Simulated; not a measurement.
# V_S-H (+1) in a 54-atom cell of ZnS (F-43m)

How does the lattice of ZnS (F-43m) respond to V_S-H at charge +1, and which states lie at the filling edge? The model is a cell of 54 host atoms with 1 S taken out and 1 H put in.

Calculated with an electronic-structure code; plane-wave PAW DFT, r2SCAN; relaxation and single points of a defect supercell at fixed charge in a uniform background.

## Step 1: Set-up

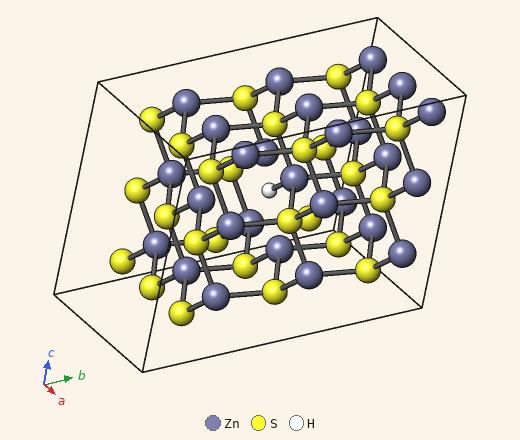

The starting structure, seen slightly off an axis (zinc blue, sulfur yellow, hydrogen white).

The cell holds 54 atoms: 27 Zn, 26 S and 1 H. Cell: a = 11.435 Å, b = 11.435 Å, c = 11.435 Å, α = 60.0°, β = 60.0°, γ = 60.0°. It derives from ZnS (space group F-43m). Nearest the centre at fractional (0.250, 0.583, 0.583): H54 at 0.63 Å, Zn34 at 2.33 Å, Zn16 at 2.33 Å, Zn32 at 2.33 Å, Zn28 at 2.33 Å, S15 at 3.81 Å, S11 at 3.81 Å, S51 at 3.81 Å. The cell carries charge +1.

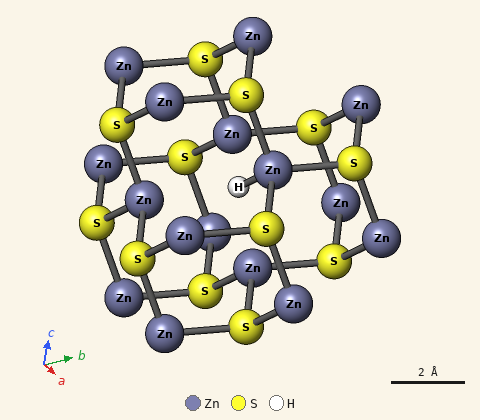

The atoms within 5 Å of the centre.

Coordinates:

```xyz
54
Lattice="0.0000 8.0855 8.0855 8.0855 0.0000 8.0855 8.0855 8.0855 0.0000" Properties=species:S:1:pos:R:3 pbc="T T T"
Zn    0.0000    0.0000    0.0000
S     4.0427    4.0427    4.0427
Zn    2.6952    2.6952    0.0000
S     6.7379    6.7379    4.0427
Zn    5.3903    5.3903    0.0000
S     9.4331    9.4331    4.0427
Zn    2.6952    0.0000    2.6952
S     6.7379    4.0427    6.7379
Zn    5.3903    2.6952    2.6952
Zn    8.0855    5.3903    2.6952
S    12.1282    9.4331    6.7379
Zn    5.3903    0.0000    5.3903
S     9.4331    4.0427    9.4331
Zn    8.0855    2.6952    5.3903
S    12.1282    6.7379    9.4331
Zn   10.7806    5.3903    5.3903
S    14.8234    9.4331    9.4331
Zn    0.0000    2.6952    2.6952
S     4.0427    6.7379    6.7379
Zn    2.6952    5.3903    2.6952
S     6.7379    9.4331    6.7379
Zn    5.3903    8.0855    2.6952
S     9.4331   12.1282    6.7379
Zn    2.6952    2.6952    5.3903
S     6.7379    6.7379    9.4331
Zn    5.3903    5.3903    5.3903
S     9.4331    9.4331    9.4331
Zn    8.0855    8.0855    5.3903
S    12.1282   12.1282    9.4331
Zn    5.3903    2.6952    8.0855
S     9.4331    6.7379   12.1282
Zn    8.0855    5.3903    8.0855
S    12.1282    9.4331   12.1282
Zn   10.7806    8.0855    8.0855
S    14.8234   12.1282   12.1282
Zn    0.0000    5.3903    5.3903
S     4.0427    9.4331    9.4331
Zn    2.6952    8.0855    5.3903
S     6.7379   12.1282    9.4331
Zn    5.3903   10.7806    5.3903
S     9.4331   14.8234    9.4331
Zn    2.6952    5.3903    8.0855
S     6.7379    9.4331   12.1282
Zn    5.3903    8.0855    8.0855
S     9.4331   12.1282   12.1282
Zn    8.0855   10.7806    8.0855
S    12.1282   14.8234   12.1282
Zn    5.3903    5.3903   10.7806
S     9.4331    9.4331   14.8234
Zn    8.0855    8.0855   10.7806
S    12.1282   12.1282   14.8234
Zn   10.7806   10.7806   10.7806
S    14.8234   14.8234   14.8234
H     9.7986    7.1034    7.1034
```

Known beforehand: the electronic dielectric constant, 6.09, and the static one, 9.21, computed on the host (DFPT, PBEsol, on the r2SCAN cell), and a cell off the functional's own equilibrium shifts the ionic part.

The cell's shortest repeat is 11.4 Å.

Spin is on, and the cell's moment is fixed at 2 μB.

## Step 2: Relaxation, r2SCAN

Each atom starts 0.05 Å or so off its site in a random direction: a symmetric start keeps its symmetry, and would miss off-centre moves and Jahn–Teller distortions. Forces are taken at one point at (¼, ¼, ¼). The cell holds 1 electron fewer than the neutral one, with a uniform background that keeps it neutral on the whole. The moment is locked at 2 μB to get this spin state; other moments, where tried, are runs of their own.

Contents of qp1_M2.relax/input.yaml:

```yaml
crystal:
  lattice:
    - [0.0, 2.69516123, 2.69516123]
    - [2.69516123, 0.0, 2.69516123]
    - [2.69516123, 2.69516123, 0.0]
  atoms:
    - { symbol: Zn, position: [0.0, 0.0, 0.0] }
    - { symbol: S, position: [0.75, 0.75, 0.75] }
  supercell: [3, 3, 3]
  defects:
    - { vacancy: 9 }
    - { interstitial: { symbol: H, position: [0.272605, 0.605938, 0.605938] } }
total_charge: 1
basis:
  ecutwfc: 500
  xc_grid: 2
hamiltonian:
  xc: r2scan
  pseudopotentials: { kind: paw, paw: { folder: soft_1 } }
kpoints:
  mp_grid: { grid: [1, 1, 1], shift: [0.25, 0.25, 0.25] }
magnetization:
  spin_polarized: true
  initial_magnetization: 2
  spin_locking: { lock_magnetization: hard }
scf:
  occupations: { method: fixed }
  max_iter: 100
output:
  forces: true
  charged_corrections:
    epsilon: 6.09
    static_epsilon: 9.21
    defect_position: [0.25, 0.583333, 0.583333]
relax:
  f_tol: 0.02
  max_steps: 80
  random_displacement: { amplitude: 0.05, seed: 9911 }
checkpoint:
  write: "../qp1_M2.relax.run"
  compress: false
  write_wavefunctions: true
  write_every: 100000
```

Run with:

```console
$ dft run input.yaml --threads 4 --pin off --max-ram 15073MiB --backend cpu --events-out ev --progress --plain --runs-dir out
```

Numbers of over 12 decimals in the logs are rounded to 6 here.

Output:

```text
[... repeated set-up lines and file paths are left out, and long positions are rounded to six places ...]
Warning: This run holds its total moment fixed (magnetization.spin_locking.lock_magnetization: hard) and mixes its density by anderson or broyden (scf.mixing.algorithm, typed or taken by auto). [...]
Engine: dft, aarch64-unknown-linux-gnu
Pseudopotentials: kind: paw
Pseudopotential: Zn, paw, valence charge 12, recommended cutoff 500 eV (meta_gga), soft_1/Zn.paw
Pseudopotential: S, paw, valence charge 6, recommended cutoff 500 eV (meta_gga), soft_1/S.paw
Pseudopotential: H, paw, valence charge 1, recommended cutoff 500 eV (meta_gga), soft_1/H.paw
Functional definition: r2SCAN
  parameter k0 = 0.174
  parameter k1 = 0.065
  parameter a1 = 4.9479
  exchange = r2scan_x(k0 = k0, k1 = k1, a1 = a1)
  correlation = r2scan_c
Crystal: 54 atoms, lattice volume = 1057.178 Å³
Basis set: ecut = 500 eV, 26813 PW (Γ), exchange–correlation on 180×180×180 points (8 copies of the dense FFT grid, shifted against one another)
Bands: 295, of which v1, the nominal top of the filled ones, is band 240 counted from 1 (239 counted from 0)
Symmetry: 1 space group operations
k-points: 1
Non-local potential: Zn, projectors of the file, l = 0: 2, l = 1: 2, l = 2: 3, l = 3: 1
Non-local potential: S, projectors of the file, l = 0: 2, l = 1: 2, l = 2: 1
Non-local potential: H, projectors of the file, l = 0: 2, l = 1: 1
PAW form: soft (Blöchl's): semilocal exchange-correlation on the pseudo side does not see the compensation charge
PAW frozen core: Zn, regenerated for the run's functional (the file was generated under x = pbe(κ = 0.804, μ = 0.219515), c = pbe(β = 0.066725))
PAW frozen core: S, regenerated for the run's functional (the file was generated under x = pbe(κ = 0.804, μ = 0.219515), c = pbe(β = 0.066725))
PAW one-centre angular grid: Zn, 590 points (default); XC on 160 Gauss nodes
PAW one-centre angular grid: S, 302 points (default); XC on 160 Gauss nodes
PAW one-centre angular grid: H, 302 points (default); XC on 160 Gauss nodes
Initial density: superposition of atomic densities (chi_scale 0.1, normalization cell, long waves kept (reshape's long-wave potential 0.16 eV rms))
Starting moments: Σ|m| = 2 μB on 54 of 54 sites
Initial wavefunctions: pseudopotential atomic-orbital guess
Functional: x = r2scan, c = r2scan; τ floored in thin density (d = 2e-4 eV/Å³)
SCF iter   1: F=—  HF=-113414.393581 eV  |F-HF|=—  |Δ(HF+E_count)|=         —  Δρ=3.21e-2 (↑2.87e-2 ↓3.21e-2)  dr2=2.18e1  dr2_τ=9.15e-2  dr2_m=7.25e-2  M=2.000 μB ∫|m|=2.020 μB  β_m=1.20  ethr=3.10e-3  ⟨swp⟩=5.0  Hψ=2152  notcnv=0  defer=102
preconditioner: auto → Resta (q_TF=auto, 2.392 Å⁻¹)  ε∞=5.4  [insulator: Δε(μ)=0.032 eV  Ē_g=11.940 eV  n_scr=258 (ndim 8)  ℏωp=25.0 eV  f_vac=0.001  ε∞_Penn≈5.4]
spin=Collinear: Resta preconditioning applied to the charge; magnetization (m = ρ↑ − ρ↓) channel mixes plain (no charge-response kernel on spin).
SCF iter   2: F=—  HF=-113411.568314 eV  |F-HF|=—  |Δ(HF+E_count)|=    2.83e0  Δρ=1.70e-2 (↑1.70e-2 ↓1.64e-2)  dr2=8.00e0  dr2_τ=1.44e-2  dr2_m=3.03e-3  M=2.000 μB ∫|m|=2.196 μB  β_m=1.20  ethr=3.10e-3  ⟨swp⟩=2.5  Hψ=1078  notcnv=0  defer=105  κ⁻¹=1.0e0(r=1)
SCF iter   3: F=—  HF=-113411.051543 eV  |F-HF|=—  |Δ(HF+E_count)|=   5.17e-1  Δρ=6.05e-3 (↑5.91e-3 ↓6.05e-3)  dr2=1.49e0  dr2_τ=3.28e-3  dr2_m=5.30e-3  M=2.000 μB ∫|m|=2.250 μB  β_m=1.20  ethr=1.67e-3  ⟨swp⟩=3.5  Hψ=1000  notcnv=0  defer=105  κ⁻¹=3.4e-2(r=2)
SCF iter   4: F=—  HF=-113410.991543 eV  |F-HF|=—  |Δ(HF+E_count)|=   6.00e-2  Δρ=2.66e-3 (↑2.16e-3 ↓2.66e-3)  dr2=1.84e-1  dr2_τ=9.57e-4  dr2_m=5.94e-3  M=2.000 μB ∫|m|=2.197 μB  β_m=1.20  ethr=3.10e-4  ⟨swp⟩=3.0  Hψ=1001  notcnv=0  defer=106  κ⁻¹=1.4e-2(r=3)
SCF iter   5: F=—  HF=-113411.077146 eV  |F-HF|=—  |Δ(HF+E_count)|=   8.56e-2  Δρ=1.77e-3 (↑1.77e-3 ↓1.72e-3)  dr2=7.71e-2  dr2_τ=4.12e-4  dr2_m=1.18e-4  M=2.000 μB ∫|m|=2.191 μB  β_m=1.20  ethr=3.82e-5  ⟨swp⟩=3.0  Hψ=1145  notcnv=0  defer=106  κ⁻¹=1.6e-3(r=4)
SCF iter   6: F=—  HF=-113411.081746 eV  |F-HF|=—  |Δ(HF+E_count)|=   4.60e-3  Δρ=5.32e-4 (↑4.64e-4 ↓5.32e-4)  dr2=8.89e-3  dr2_τ=4.43e-5  dr2_m=1.19e-4  M=2.000 μB ∫|m|=2.198 μB  β_m=1.20  ethr=1.61e-5  ⟨swp⟩=2.0  Hψ=598  notcnv=0  defer=106  κ⁻¹=5.1e-4(r=5)
SCF iter   7: F=—  HF=-113411.080509 eV  |F-HF|=—  |Δ(HF+E_count)|=   1.24e-3  Δρ=2.63e-4 (↑2.63e-4 ↓2.63e-4)  dr2=2.12e-3  dr2_τ=1.21e-5  dr2_m=8.94e-6  M=2.000 μB ∫|m|=2.198 μB  β_m=1.20  ethr=1.85e-6  ⟨swp⟩=2.0  Hψ=610  notcnv=0  defer=106  κ⁻¹=6.0e-5(r=6)
SCF iter   8: F=—  HF=-113411.083759 eV  |F-HF|=—  |Δ(HF+E_count)|=   3.25e-3  Δρ=1.71e-4 (↑1.44e-4 ↓1.71e-4)  dr2=6.73e-4  dr2_τ=2.46e-6  dr2_m=1.09e-5  M=2.000 μB ∫|m|=2.197 μB  β_m=1.20  ethr=4.42e-7  ⟨swp⟩=2.0  Hψ=924  notcnv=0  defer=106  κ⁻¹=1.4e-5(r=7)
SCF iter   9: F=—  HF=-113411.084603 eV  |F-HF|=—  |Δ(HF+E_count)|=   8.43e-4  Δρ=1.38e-4 (↑1.31e-4 ↓1.38e-4)  dr2=5.00e-4  dr2_τ=1.18e-6  dr2_m=3.46e-6  M=2.000 μB ∫|m|=2.198 μB  β_m=1.20  ethr=1.40e-7  ⟨swp⟩=2.0  Hψ=925  notcnv=0  defer=106  κ⁻¹=6.0e-6(r=8)
SCF iter  10: F=—  HF=-113411.084668 eV  |F-HF|=—  |Δ(HF+E_count)|=   6.54e-5  Δρ=6.38e-5 (↑6.17e-5 ↓6.38e-5)  dr2=1.37e-4  dr2_τ=3.01e-7  dr2_m=5.30e-7  M=2.000 μB ∫|m|=2.198 μB  β_m=1.20  ethr=1.04e-7  ⟨swp⟩=2.0  Hψ=785  notcnv=0  defer=106  κ⁻¹=4.1e-6(r=8)
SCF iter  11: F=—  HF=-113411.084602 eV  |F-HF|=—  |Δ(HF+E_count)|=   6.60e-5  Δρ=2.73e-5 (↑2.73e-5 ↓2.44e-5)  dr2=1.51e-5  dr2_τ=1.24e-7  dr2_m=2.86e-6  M=2.000 μB ∫|m|=2.197 μB  β_m=1.20  ethr=2.85e-8  ⟨swp⟩=2.0  Hψ=783  notcnv=0  defer=106  κ⁻¹=1.0e-5(r=8)
SCF iter  12: F=—  HF=-113411.084623 eV  |F-HF|=—  |Δ(HF+E_count)|=   2.14e-5  Δρ=3.76e-5 (↑1.32e-5 ↓3.76e-5)  dr2=1.86e-5  dr2_τ=7.47e-8  dr2_m=2.68e-6  M=2.000 μB ∫|m|=2.197 μB  β_m=1.20  ethr=2.08e-9  ⟨swp⟩=4.0  Hψ=2038  notcnv=0  κ⁻¹=2.5e-5(r=8)
SCF iter  13: F=—  HF=-113411.084624 eV  |F-HF|=—  |Δ(HF+E_count)|=   6.32e-7  Δρ=3.54e-5 (↑1.31e-5 ↓3.54e-5)  dr2=1.75e-5  dr2_τ=6.22e-8  dr2_m=2.16e-6  M=2.000 μB ∫|m|=2.197 μB  β_m=1.20  ethr=3.14e-9  ⟨swp⟩=1.0  Hψ=490  notcnv=0  defer=106  κ⁻¹=1.6e-6(r=8)
SCF iter  14: F=—  HF=-113411.084635 eV  |F-HF|=—  |Δ(HF+E_count)|=   1.07e-5  Δρ=1.28e-5 (↑1.04e-5 ↓1.28e-5)  dr2=5.28e-6  dr2_τ=1.51e-8  dr2_m=1.35e-7  M=2.000 μB ∫|m|=2.197 μB  β_m=1.20  ethr=2.08e-9  ⟨swp⟩=2.5  Hψ=2043  notcnv=0  κ⁻¹=1.2e-5(r=8)
SCF iter  15: F=—  HF=-113411.084636 eV  |F-HF|=—  |Δ(HF+E_count)|=   1.04e-6  Δρ=6.07e-6 (↑6.07e-6 ↓4.70e-6)  dr2=5.70e-7  dr2_τ=5.72e-9  dr2_m=7.76e-8  M=2.000 μB ∫|m|=2.197 μB  β_m=1.20  ethr=1.10e-9  ⟨swp⟩=4.0  Hψ=1804  notcnv=0  κ⁻¹=3.5e-5(r=8)
[...]
SCF iter   5: F=—  HF=-113411.909539 eV  |F-HF|=—  |Δ(HF+E_count)|=   3.17e-7  Δρ=6.81e-6 (↑6.81e-6 ↓5.99e-6)  dr2=2.55e-6  dr2_τ=4.56e-9  dr2_m=3.59e-8  M=2.000 μB ∫|m|=2.222 μB  β_m=1.20  ethr=1.30e-9  ⟨swp⟩=2.0  Hψ=883  notcnv=0  defer=102  κ⁻¹=1.2e-3(r=4)
SCF iter   6: F=—  HF=-113411.909539 eV  |F-HF|=—  |Δ(HF+E_count)|=   4.26e-7  Δρ=6.02e-6 (↑3.34e-6 ↓6.02e-6)  dr2=9.35e-7  dr2_τ=1.76e-9  dr2_m=2.94e-8  M=2.000 μB ∫|m|=2.222 μB  β_m=1.20  ethr=5.31e-10  ⟨swp⟩=2.5  Hψ=943  notcnv=0  defer=102  κ⁻¹=1.8e-4(r=5)
SCF iter   7: F=—  HF=-113411.909539 eV  |F-HF|=—  |Δ(HF+E_count)|=   4.21e-8  Δρ=4.15e-6 (↑3.24e-6 ↓4.15e-6)  dr2=5.98e-7  dr2_τ=9.09e-10  dr2_m=4.62e-9  M=2.000 μB ∫|m|=2.222 μB  β_m=1.20  ethr=1.95e-10  ⟨swp⟩=2.0  Hψ=936  notcnv=0  defer=102  κ⁻¹=1.1e-4(r=6)
SCF iter   8: F=—  HF=-113411.909539 eV  |F-HF|=—  |Δ(HF+E_count)|=   1.76e-7  Δρ=2.22e-6 (↑1.66e-6 ↓2.22e-6)  dr2=6.95e-8  dr2_τ=7.75e-10  dr2_m=2.75e-8  M=2.000 μB ∫|m|=2.222 μB  β_m=1.20  ethr=2.08e-11  ⟨swp⟩=3.0  Hψ=2187  notcnv=0  κ⁻¹=2.7e-5(r=7)
SCF iter   9: F=—  HF=-113411.909539 eV  |F-HF|=—  |Δ(HF+E_count)|=   1.15e-7  Δρ=1.96e-6 (↑5.49e-7 ↓1.96e-6)  dr2=3.62e-8  dr2_τ=2.48e-10  dr2_m=1.06e-8  M=2.000 μB ∫|m|=2.222 μB  β_m=1.20  ethr=1.45e-11  ⟨swp⟩=4.0  Hψ=2007  notcnv=0  κ⁻¹=1.1e-5(r=8)
SCF iter  10: F=—  HF=-113411.909539 eV  |F-HF|=—  |Δ(HF+E_count)|=   2.84e-8  Δρ=1.03e-6 (↑4.13e-7 ↓1.03e-6)  dr2=1.48e-8  dr2_τ=6.40e-11  dr2_m=2.16e-9  M=2.000 μB ∫|m|=2.222 μB  β_m=1.20  ethr=7.54e-12  ⟨swp⟩=3.5  Hψ=1636  notcnv=0  κ⁻¹=1.5e-5(r=8)
SCF iter  11: F=-113411.909539 eV  HF=-113411.909539 eV  |F-HF|=7.86e-10  |Δ(HF+E_count)|=   9.24e-9  Δρ=3.18e-7 (↑2.76e-7 ↓3.18e-7)  dr2=3.60e-9  dr2_τ=1.40e-11  dr2_m=8.89e-11  M=2.000 μB ∫|m|=2.222 μB  ethr=3.09e-12  ⟨swp⟩=3.0  Hψ=1558  notcnv=0
SCF 13 converged in 11 iterations: F = -113411.909539 eV  dr2 = 3.60e-9
relax step  13: F+E_penalty+E_count = -113411.90953936 eV  Δ(F+E_penalty+E_count) = -4.295e-4 eV  max|allowed force component| = 5.512e-3 eV/Å  Δτ_max = 0.0046 Å  (11 SCF iters, accepted)
NSCF: frozen V_eff on 1 k-points
the band table was solved once a step of the walk had ended and its energy, with any forces and stress, was formed, with the checks that follow a solve (2637 applications of the Hamiltonian). They found nothing against the state; [...]
iter 1 solved again at ethr=1.00e-12 eV; its pass at ethr=3.10e-3 eV (dr2=3.61e-9 eV) is discarded
SCF iter   1: F=—  HF=-113411.909539 eV  |F-HF|=—  |Δ(HF+E_count)|=         —  Δρ=3.18e-7 (↑2.75e-7 ↓3.18e-7)  dr2=3.60e-9  dr2_τ=1.39e-11  dr2_m=9.16e-11  M=2.000 μB ∫|m|=2.222 μB  β_m=1.20  ethr=1.00e-12  ⟨swp⟩=2.0  Hψ=2120  notcnv=0
SCF iter   2: F=-113411.909539 eV  HF=-113411.909539 eV  |F-HF|=6.84e-10  |Δ(HF+E_count)|=  3.78e-10  Δρ=2.62e-7 (↑2.20e-7 ↓2.62e-7)  dr2=2.55e-9  dr2_τ=6.15e-12  dr2_m=2.19e-11  M=2.000 μB ∫|m|=2.222 μB  ethr=1.00e-12  ⟨swp⟩=2.0  Hψ=1078  notcnv=0
SCF 14 converged in 2 iterations: F = -113411.909539 eV  dr2 = 2.55e-9
NSCF: frozen V_eff on 1 k-points
the band table was solved once a step of the walk had ended and its energy, with any forces and stress, was formed, with the checks that follow a solve (1799 applications of the Hamiltonian). They found nothing against the state; [...]
SCF converged after 2 iterations
Stability not checked: this state was not tested for a lower state beside it, because the mixer in use, unlike msr1, does not test its closes by its own steps (another_mixer; see scf.mixing.algorithm and scf.lower_state_search)
Magnetization: 2.0000 μB (241.0000 up, 239.0000 down)
Absolute magnetization: 2.2382 μB (∫|ρ↑−ρ↓|, with the PAW one-centre terms)
Spin contamination: 0.0055 ħ² per cell (⟨S²⟩ above its minimum at these occupations)
Per-site moments (μB) at R_I (Å): [(0.0059421, 0.958586), (0.026968, 0.960159), (0.00400253, 0.959647), [... 51 left out ...]
Free energy (F): -113411.909539 eV
Harris-Foulkes:  -113411.909539 eV  (|F-HF|=6.84e-10)
Internal energy: -113411.909539 eV  (E = F + TS)
E sigma→0 (E₀):  -113411.909539 eV
Fermi energy:    6.163724 (↑ 6.987280, ↓ 5.291941) eV
--- Per-component energies (eV) ---
  E_band       = -121.560548
  E_kinetic    = 6690.215518
  E_local      = -61393.359266  (includes V_loc(G=0)·N_el)
  E_nonlocal   = 23200.735313
  E_hartree    = 23467.131478
  E_xc         = -4066.563429
  E_vxc        = -3695.236412  (∫ρ·V_xc dr)
  E_paw        = -67780.209690  (= ΣΔE_a)
  E_vpaw       = -12037.621265  (= ΣTr[D̂ρ^β])
  E_aug_tail   = 0.001827  (compensation charges beyond the density's cutoff)
  E_vtau       = 179.440778  (kinetic-family band-sum trace: ∫τ·v_τ [+ j·A + Jᵃ·Aᵃ] dr)
  E_ewald      = -33522.076699
  E_core_change = -7.784590  (= ΣΔE_core)
  E_smearing   = -0.000000  (= −TS)
  E_closure    = -0.000000  (closes the sum)
  E_deformation_potential = 11.725829  (in the stress; not in F)
  Σ components = -113411.909539   (vs F -113411.909539, Δ=0.00e0)
--- Forces (eV/Å), atoms counted from 1 ---
  atom   1  Zn     0.00017442    -0.00011080     0.00010103
  atom   2  S      0.00068090    -0.00303317     0.00100602
  [... 8 atoms left out ...]
  atom  11  S      0.00153822    -0.00111313     0.00020535
  [... 3 atoms left out ...]
  atom  15  S      0.00198017    -0.00109711    -0.00370249
  atom  16  Zn     0.00203283     0.00096174    -0.00227242
  [... 10 atoms left out ...]
  atom  27  S     -0.00239542     0.00077746    -0.00041542
  atom  28  Zn     0.00127260    -0.00187873    -0.00058969
  [... 3 atoms left out ...]
  atom  32  Zn    -0.00551219    -0.00293268     0.00531606
  [... 1 atom left out ...]
  atom  34  Zn     0.00279640     0.00246460     0.00459409
  [... 12 atoms left out ...]
  atom  47  S      0.00070188    -0.00435080     0.00251334
  [... 3 atoms left out ...]
  atom  51  S     -0.00231405     0.00101652    -0.00046532
  [... 2 atoms left out ...]
  atom  54  H      0.00139532    -0.00087021    -0.00334070
  max |Σ_I F_I| component: 7.93e-4 eV/Å
--- Charged-cell corrections in eV (Makov–Payne, q = +1.000 e, ε = 9.210) ---
  F (periodic)     = -113411.909539  (uncorrected; the corrections below are reported, never added to it)
  E_corr1          = +0.221642  (monopole, q²α_M/2εL)
  F Makov-Payne    = -113411.687897  (F + E_corr1; no measured alignment; for a localised charge, not one spread in a band: unchecked)
  no potential alignment in this run, which stands beside a crystal: run the host's input off dft write-host-input, and read the two finished runs by dft place-levels (neither reads a slab, a wire or a sheet, whose cell leaves a vacuum)
--- Band table (eV) ---
  k-point 0 ↑: bands = ["-8.2299", "-7.8532", "-7.6774", "-7.6577", [... 287 left out ...] "12.7051", "12.7797", "12.7845", "12.7987"]
  k-point 0 ↓: bands = ["-8.1815", "-7.8033", "-7.6229", "-7.6074", [... 287 left out ...] "12.7507", "12.8071", "12.8140", "12.8399"]
--- Relaxed structure (13 steps of the walk, 13 accepted, 0 SCFs on fresh bases) ---
  F+E_penalty+E_count = -113411.90953936 eV   max|allowed force component| = 5.512e-3 eV/Å
  atoms:
    - { symbol: Zn, position: [-0.001260, -0.001494, 0.001374] }
    - { symbol: S, position: [0.249209, 0.256592, 0.248001] }
    [... 8 atoms left out ...]
    - { symbol: S, position: [0.254361, 0.588135, 0.902431] }
    [... 3 atoms left out ...]
    - { symbol: S, position: [0.248387, 0.922247, 0.581712] }
    - { symbol: Zn, position: [0.009736, 0.641285, 0.673080] }
    [... 10 atoms left out ...]
    - { symbol: S, position: [0.588460, 0.582157, 0.581788] }
    - { symbol: Zn, position: [0.307766, 0.343110, 0.673201] }
    [... 3 atoms left out ...]
    - { symbol: Zn, position: [0.336956, 0.670797, 0.352679] }
    [... 1 atom left out ...]
    - { symbol: Zn, position: [0.340928, 0.674707, 0.642958] }
    [... 12 atoms left out ...]
    - { symbol: S, position: [0.915507, 0.579166, 0.922187] }
    [... 3 atoms left out ...]
    - { symbol: S, position: [0.921505, 0.900716, 0.589605] }
    [... 2 atoms left out ...]
    - { symbol: H, position: [0.312689, 0.646202, 0.526645] }
```

The job ended after 16 min (4 threads of Arm Neoverse V2, shared host; peak memory 4.9 GiB; 65 min of CPU time).

(Part 1 of 2 ends here.)

[Logs are printed without paths, hosts, clocks, repeated set-up lines and the standing remarks that a program may print on its own settings, such as how far it seeks lower states.]

[Hosts, paths, dates, database ids (printed as entryN), source tags and the programs' standing remarks are cut or masked in the printed files.]

[A defect's name tells the site on which it was built; relaxed atoms can leave that site.]

[For some hosts the program warned that the k-mesh of the response run may be too coarse for force constants and the static dielectric constant; such warnings are not shown here.]
